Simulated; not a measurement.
# Run report: NaTm, single-point calculation

The run: single-point calculation of NaTm (2 atoms in the cell). Method and program: DFT, PBE, PAW with the program's default frozen-core files, scalar-relativistic, no spin polarisation.

The structure derives from a Materials Project entry. Its volume is 0.74 times that of the source entry. It belongs to a series of runs on one base structure; here: volume scaled by 0.74, no spin polarisation, PAW files. Figures and captions count atoms from 1; the log counts them from 0 in places.

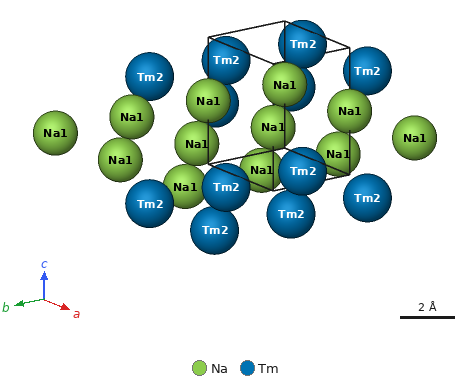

Fig. 1: The structure as given in the input (spheres-only view of the cell of the calculation, repeated 2 × 3 × 1, seen at an oblique angle; atoms are numbered from 1 in the order of the input).

Input:
```yaml
crystal:
  lattice:
    - [3.104911005, 0.0, 0.0]
    - [-1.5524555025, 2.6889318068, 0.0]
    - [0.0, 0.0, 5.6256523246]
  atoms:
    - { symbol: Na, position: [0.0, 0.0, 0.5] }
    - { symbol: Tm, position: [0.6666666667, 0.3333333333, 0.0] }
kpoints:
  mp_grid: { grid: [13, 13, 6] }
scf:
  occupations: { method: fermi_dirac, width: 0.05 }
hamiltonian:
  xc: pbe
  pseudopotentials: { kind: paw }
output:
  forces: true
  stress: true
  eigenvalues: true
  write_density: true
  write_potential: true
  elf: true
  volumetric_format: npy
```

Machine: 1 thread of AMD EPYC (Zen 5), 16 GiB of memory available, shared host.

Launch command:
```bash
dft run input.yaml --threads 1 --pin off --max-ram 3072MiB --backend cpu --events-out ev --progress --plain --runs-dir out
```

What the program printed:
```
Engine: dft, x86_64-unknown-linux-gnu
Pseudopotentials: kind: paw
Pseudopotential: Na, paw, valence charge 9, recommended cutoff 420 eV (normal), Na.paw
Pseudopotential: Tm, paw, valence charge 23, recommended cutoff 420 eV (normal), Tm.paw
Functional definition: PBE
  parameter kappa = 0.804
  parameter beta = 0.06672455060314922
  exchange = pbe_x(kappa = kappa, mu = beta*pi^2/3)
  correlation = pbe_c(beta = beta)
Crystal: 2 atoms, lattice volume = 46.968 Å³
Basis set: ecut = 420 eV, 907 PW (Γ), exchange–correlation on 48×48×80 points (8 copies of the dense FFT grid, shifted against one another)
Bands: 20, of which v1, the nominal top of the filled ones, is band 16 counted from 1 (15 counted from 0)
Symmetry: 12 space group operations
Space group: P-6m2 (ITA 187), of the structure as read, at distance tolerance 3.6e-5 Å
k-points: 84 of 1014 (time reversal used)
Non-local potential: Na, projectors of the file, l = 0: 3, l = 1: 2, l = 2: 1
Non-local potential: Tm, projectors of the file, l = 0: 3, l = 1: 2, l = 2: 2, l = 3: 3
PAW form: soft (Blöchl's): semilocal exchange-correlation on the pseudo side does not see the compensation charge
PAW one-centre angular grid: Na, 110 points (default); XC on 64 Gauss nodes
PAW one-centre angular grid: Tm, 590 points (default); XC on 64 Gauss nodes
Initial density: superposition of atomic densities (neutral atoms: chi_scale 0, normalization atom), corrected by the library's trained network
Initial wavefunctions: pseudopotential atomic-orbital guess
Functional: x = pbe(κ = 0.804, μ = 0.2195149727645171), c = pbe(β = 0.06672455060314922)
SCF iter   1: F=—  HF=-14396.697987 eV  |F-HF|=—  |Δ(HF+E_count)|=         —  Δρ=2.50e-2  dr2=2.38e-1  ethr=1.77e-3  ⟨swp⟩=6.0  Hψ=7957  notcnv=0
preconditioner: auto → Kerker (q_TF=auto, 2.559 Å⁻¹)  [metal: Δε(μ)=0.009 eV  Ē_g=12.418 eV  σ=0.050 eV  W_gap=0.05  n_scr=10 (ndim 8)  ℏωp=28.7 eV  f_vac=0.000  D(μ)=11.50/eV (n_scr^D=244)]
SCF iter   2: F=—  HF=-14396.688854 eV  |F-HF|=—  |Δ(HF+E_count)|=   9.13e-3  Δρ=1.32e-2  dr2=7.80e-2  ethr=7.43e-4  ⟨swp⟩=1.3  Hψ=2489  notcnv=0
SCF iter   3: F=—  HF=-14396.689984 eV  |F-HF|=—  |Δ(HF+E_count)|=   1.13e-3  Δρ=1.16e-2  dr2=4.42e-2  ethr=2.44e-4  ⟨swp⟩=1.9  Hψ=2360  notcnv=0
SCF iter   4: F=—  HF=-14396.683189 eV  |F-HF|=—  |Δ(HF+E_count)|=   6.79e-3  Δρ=4.33e-3  dr2=1.25e-2  ethr=1.38e-4  ⟨swp⟩=1.6  Hψ=1809  notcnv=0
SCF iter   5: F=—  HF=-14396.682408 eV  |F-HF|=—  |Δ(HF+E_count)|=   7.81e-4  Δρ=1.37e-3  dr2=1.75e-3  ethr=3.92e-5  ⟨swp⟩=1.3  Hψ=1814  notcnv=0
SCF iter   6: F=—  HF=-14396.682261 eV  |F-HF|=—  |Δ(HF+E_count)|=   1.47e-4  Δρ=9.69e-4  dr2=1.72e-4  ethr=5.46e-6  ⟨swp⟩=2.2  Hψ=2599  notcnv=0
SCF iter   7: F=—  HF=-14396.682284 eV  |F-HF|=—  |Δ(HF+E_count)|=   2.30e-5  Δρ=9.71e-4  dr2=1.25e-4  ethr=5.38e-7  ⟨swp⟩=2.1  Hψ=2524  notcnv=0
SCF iter   8: F=—  HF=-14396.682222 eV  |F-HF|=—  |Δ(HF+E_count)|=   6.21e-5  Δρ=2.58e-4  dr2=1.59e-5  ethr=3.90e-7  ⟨swp⟩=1.0  Hψ=1705  notcnv=0
SCF iter   9: F=—  HF=-14396.682200 eV  |F-HF|=—  |Δ(HF+E_count)|=   2.22e-5  Δρ=3.45e-4  dr2=2.83e-5  ethr=4.96e-8  ⟨swp⟩=2.0  Hψ=3006  notcnv=0
SCF iter  10: F=—  HF=-14396.682196 eV  |F-HF|=—  |Δ(HF+E_count)|=   3.53e-6  Δρ=3.01e-5  dr2=2.28e-7  ethr=4.96e-8  ⟨swp⟩=1.0  Hψ=1688  notcnv=0
SCF iter  11: F=-14396.682196 eV  HF=-14396.682196 eV  |F-HF|=2.55e-8  |Δ(HF+E_count)|=   5.38e-8  Δρ=8.44e-6  dr2=1.98e-8  ethr=3.13e-10  ⟨swp⟩=12.0  Hψ=15821  notcnv=0
SCF 1 converged in 11 iterations: F = -14396.682196 eV  dr2 = 1.98e-8
  greatest PAW one-centre occupation: 0.999 electrons in one spin orbital (limit 2), on the Na atom at site 0 (counted from 0), in its partial waves of l = 0
```

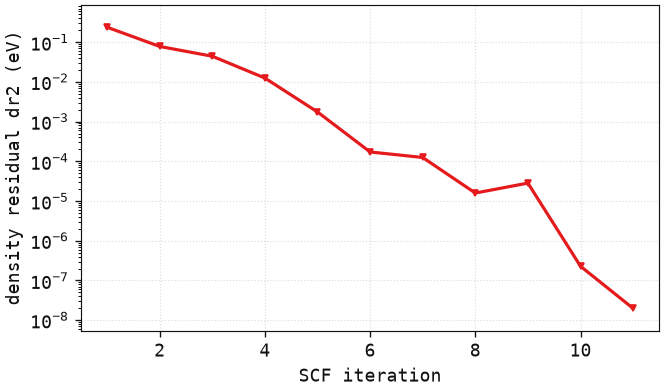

Fig. 2: Convergence of the self-consistent field: density residual dr2 against the SCF iteration. The residual falls almost steadily, with no more than small rises.

```
SCF converged after 11 iterations
Free energy (F): -14396.682196 eV
Harris-Foulkes:  -14396.682196 eV  (|F-HF|=2.55e-8)
Internal energy: -14396.563509 eV  (E = F + TS)
E sigma→0 (E₀):  -14396.622853 eV
Entropy (-TS):   -0.118687 eV (-59.343 meV/atom)
Fermi energy:    10.155002 eV
--- Per-component energies (eV) ---
  E_band       = -169.469158
  E_kinetic    = 482.083633
  E_local      = -7743.045530  (includes V_loc(G=0)·N_el)
  E_nonlocal   = 1609.205425
  E_hartree    = 3212.502032
  E_xc         = -207.807855
  E_vxc        = -249.175710  (∫ρ·V_xc dr)
  E_paw        = -7829.056137  (= ΣΔE_a)
  E_vpaw       = -693.544852  (= ΣTr[D̂ρ^β])
  E_aug_tail   = -0.000052  (compensation charges beyond the density's cutoff)
  E_ewald      = -3920.445025
  E_smearing   = -0.118687  (= −TS)
  E_closure    = -0.000000  (closes the sum)
  Σ components = -14396.682196   (vs F -14396.682196, Δ=0.00e0)
--- Forces (eV/Å), atoms counted from 1 ---
  atom   1  Na    -0.00000000    -0.00000000     0.00000000
  atom   2  Tm    -0.00000000     0.00000000    -0.00000000
  max |Σ_I F_I| component: 1.73e-17 eV/Å
--- Stress (GPa, compression-positive) ---
       12.457789       0.000000      -0.000000
        0.000000      12.457789       0.000000
       -0.000000       0.000000      10.036326
  P = ⅓ Tr σ = 11.6506 GPa (116.506 kbar)
--- Band table (eV; the first three rows and the last of 84) ---
  k-point 0: bands = ["-42.1446", "-39.4750", "-14.1133", "-14.0033", "-14.0033", "-12.9093", "-12.2068", "-12.2068", "5.2430", "8.9982", "9.6849", "9.8311", "9.9526", "9.9526", "10.0661", "10.0661", "10.1511", "10.9593", "13.9524", "13.9524"]
  k-point 1: bands = ["-42.1446", "-39.4750", "-14.1063", "-14.0032", "-14.0032", "-12.9186", "-12.2068", "-12.2068", "5.3951", "8.6457", "9.6846", "9.8515", "9.9526", "9.9526", "10.0663", "10.0663", "10.1511", "11.0327", "13.9523", "13.9523"]
  k-point 2: bands = ["-42.1446", "-39.4751", "-14.0919", "-14.0032", "-14.0032", "-12.9375", "-12.2069", "-12.2069", "5.7969", "7.9241", "9.6847", "9.8681", "9.9527", "9.9527", "10.0666", "10.0666", "10.1512", "11.1393", "13.9523", "13.9523"]
  k-point 83: bands = ["-42.1271", "-39.3277", "-14.1365", "-14.1084", "-14.0616", "-13.2976", "-13.0908", "-12.6596", "9.7832", "9.8013", "9.8328", "9.9233", "9.9408", "10.0312", "10.0656", "10.8368", "11.6637", "11.7915", "11.9094", "13.4375"]
```

File rho_z.tsv:
```
# z_ang	rho[e/angstrom^3]
# format = dft-planar-average/11
# lattice	3.104911005	0.000000000	0.000000000
# lattice	-1.552455502	2.688931807	0.000000000
# lattice	0.000000000	0.000000000	5.625652325
# sites	2
# site	11	-0.000000000	0.000000000	2.812826162
# site	69	1.552455502	0.896310602	0.000000000
0.000000	3.321584e0
0.140641	2.895450e0
0.281283	2.002929e0
0.421924	1.226184e0
0.562565	7.341978e-1
0.703207	4.447363e-1
0.843848	2.734426e-1
0.984489	1.766530e-1
1.125130	1.260325e-1
1.265772	9.971325e-2
1.406413	8.512777e-2
1.547054	7.658674e-2
1.687696	7.202697e-2
1.828337	7.183084e-2
1.968978	8.088533e-2
2.109620	1.103336e-1
2.250261	2.136856e-1
2.390902	4.746389e-1
2.531544	8.718300e-1
2.672185	1.237026e0
2.812826	1.384407e0
2.953467	1.237026e0
3.094109	8.718300e-1
3.234750	4.746389e-1
3.375391	2.136856e-1
3.516033	1.103336e-1
3.656674	8.088533e-2
3.797315	7.183084e-2
3.937957	7.202697e-2
4.078598	7.658674e-2
4.219239	8.512777e-2
4.359881	9.971325e-2
4.500522	1.260325e-1
4.641163	1.766530e-1
4.781804	2.734426e-1
4.922446	4.447363e-1
5.063087	7.341978e-1
5.203728	1.226184e0
5.344370	2.002929e0
5.485011	2.895450e0
```

File v_z.tsv:
```
# z_ang	v_es[eV]	v_tot[eV]
# format = dft-planar-average/11
# xc	pbe
# density_cutoff_ev	1680
# datasets	Na=:simpson_from_first_knot:soft	Tm=:simpson_from_first_knot:soft
# lattice	3.104911005	0.000000000	0.000000000
# lattice	-1.552455502	2.688931807	0.000000000
# lattice	0.000000000	0.000000000	5.625652325
# sites	2
# site	11	-0.000000000	0.000000000	2.812826162
# site	69	1.552455502	0.896310602	0.000000000
0.000000	-1.085520e1	-2.468371e1
0.140641	-1.015401e1	-2.384532e1
0.281283	-8.163384e0	-2.144123e1
0.421924	-5.186929e0	-1.777035e1
0.562565	-1.651816e0	-1.331376e1
0.703207	1.978187e0	-8.636661e0
0.843848	5.235344e0	-4.340005e0
0.984489	7.718718e0	-9.447178e-1
1.125130	9.285040e0	1.317782e0
1.265772	1.019661e1	2.688152e0
1.406413	1.074643e1	3.497349e0
1.547054	1.099466e1	3.830020e0
1.687696	1.096785e1	3.969103e0
1.828337	1.068147e1	3.888142e0
1.968978	1.013420e1	3.247506e0
2.109620	9.228583e0	1.991736e0
2.250261	7.692737e0	-1.092475e-1
2.390902	5.442235e0	-2.977345e0
2.531544	2.970219e0	-5.931170e0
2.672185	1.066413e0	-8.148417e0
2.812826	3.567823e-1	-8.955503e0
2.953467	1.066413e0	-8.148417e0
3.094109	2.970219e0	-5.931170e0
3.234750	5.442235e0	-2.977345e0
3.375391	7.692737e0	-1.092475e-1
3.516033	9.228583e0	1.991736e0
3.656674	1.013420e1	3.247506e0
3.797315	1.068147e1	3.888142e0
3.937957	1.096785e1	3.969103e0
4.078598	1.099466e1	3.830020e0
4.219239	1.074643e1	3.497349e0
4.359881	1.019661e1	2.688152e0
4.500522	9.285040e0	1.317782e0
4.641163	7.718718e0	-9.447178e-1
4.781804	5.235344e0	-4.340005e0
4.922446	1.978187e0	-8.636661e0
5.063087	-1.651816e0	-1.331376e1
5.203728	-5.186929e0	-1.777035e1
5.344370	-8.163384e0	-2.144123e1
5.485011	-1.015401e1	-2.384532e1
```

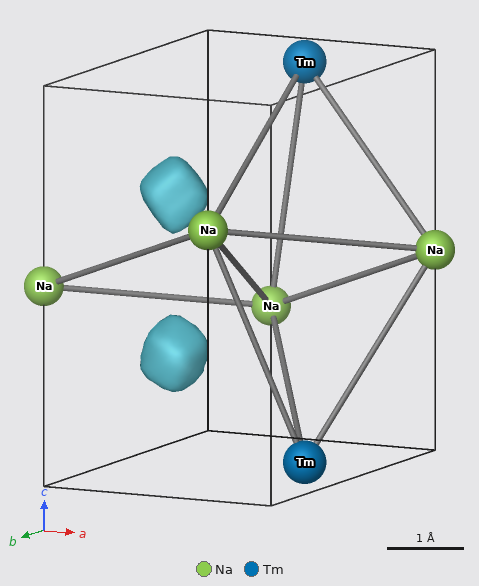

Fig. 3: Isosurface of the electron localisation function at 0.55 (cyan), seen at an oblique angle. Only the valence region is drawn (cores and ρ < 0.01 e/Å³ removed). Sticks mark near contacts. The outline is the cell set on symmetry axes. Profiles from the grid: Na–Na (3.10 Å): the ELF is about 0.25 at the midpoint; no localised pair between them. Tm–Tm (3.10 Å): the ELF is about 0.15 at the midpoint; no localised pair between them. Core electrons are frozen (PAW), so the fields are smoothed inside the atomic spheres.

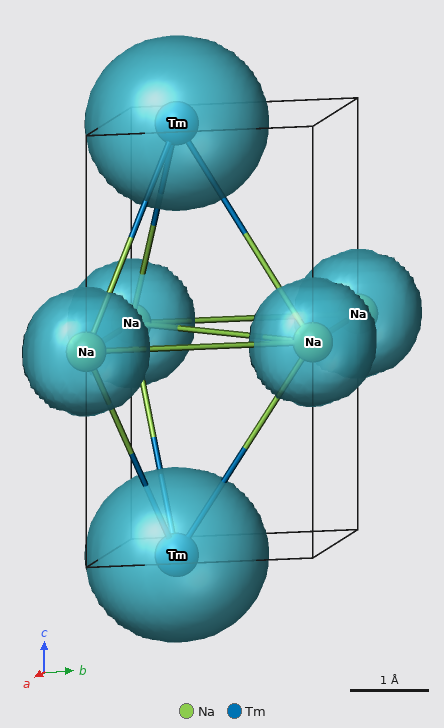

Fig. 4: Isosurface of the valence pseudo-density at 0.3 e/Å³ (cyan), seen slightly off an axis. Sticks mark near contacts. The outline is the cell set on symmetry axes. At this value the density breaks into separate islands; it holds about 85 % of the electrons treated as valence (semicore included). It is pinched off along the Na–Na (3.10 Å), Tm–Tm (3.10 Å) and Na–Tm (3.34 Å) contacts. On the grid the lowest density along these lines, outside the cores, is 0.05 e/Å³ (Na–Na, 3.10 Å), 0.16 e/Å³ (Tm–Tm, 3.10 Å) and 0.07 e/Å³ (Na–Tm, 3.34 Å).

Key numbers:

| quantity | value |
| --- | --- |
| outcome | converged |
| space group (tolerance 0.01 Å) | P-6m2 (187) |
| electrons treated | 32 |
| free energy | −14396.6822 eV |
| Fermi energy | 10.155 eV |
| pressure | 11.65 GPa |
| largest force (length of the vector) | under 0.001 eV/Å |
| wall time | 3 s |
| peak memory | 0.45 GiB |

Notes:

The f shell of Tm is treated without spin polarisation, U or localised f states, so volume, moduli and energies can differ much from those of the real material. The cell is under a pressure of 11.7 GPa at this level, so it is not at its equilibrium volume.
